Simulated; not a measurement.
# Ga vacancy in GaP: how the atoms around it move

A Ga vacancy in GaP, a crystal with space group F4̄3m: charge state −2, in a supercell of 35 atoms whose total spin moment was set to 1 μB. The atoms were relaxed with r²SCAN.

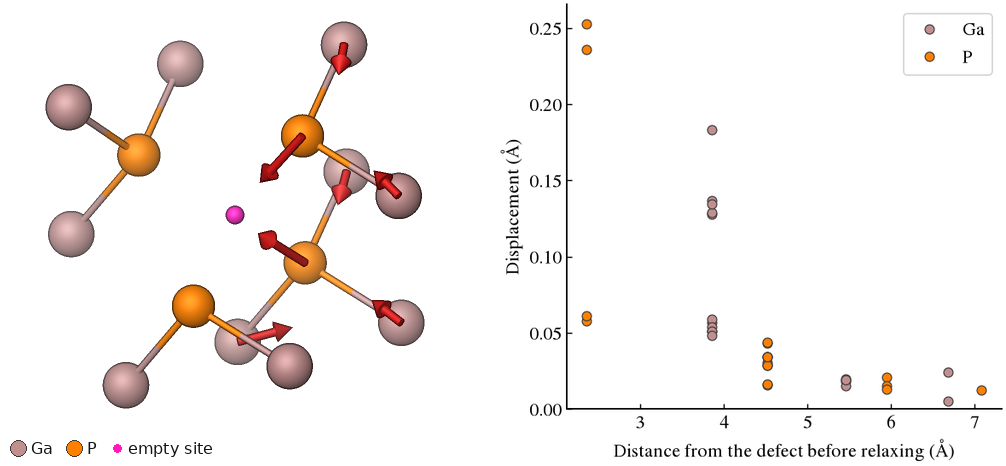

Left: the surroundings of the defect before relaxing, with arrows 6 times as long as the displacements. Right: how far each atom moves.

The nearest neighbours of the empty site are four P. Their distance from it shrinks from 2.36 to 2.21 Å on average. They don't all do so alike: afterwards they lie between 2.11 and 2.30 Å away. The largest displacement is 0.25 Å; beyond 3.9 Å, half the shortest distance between a defect and its periodic image, no atom moves by more than 0.05 Å.

Cost of the run (relaxation of atoms, r2SCAN, spin-polarised, Ga17P18, 35 atoms, charge -2, k-mesh 1×1×1, cutoff 500 eV): 4.1 min of wall time on 8 threads of Arm Neoverse N1, shared host.
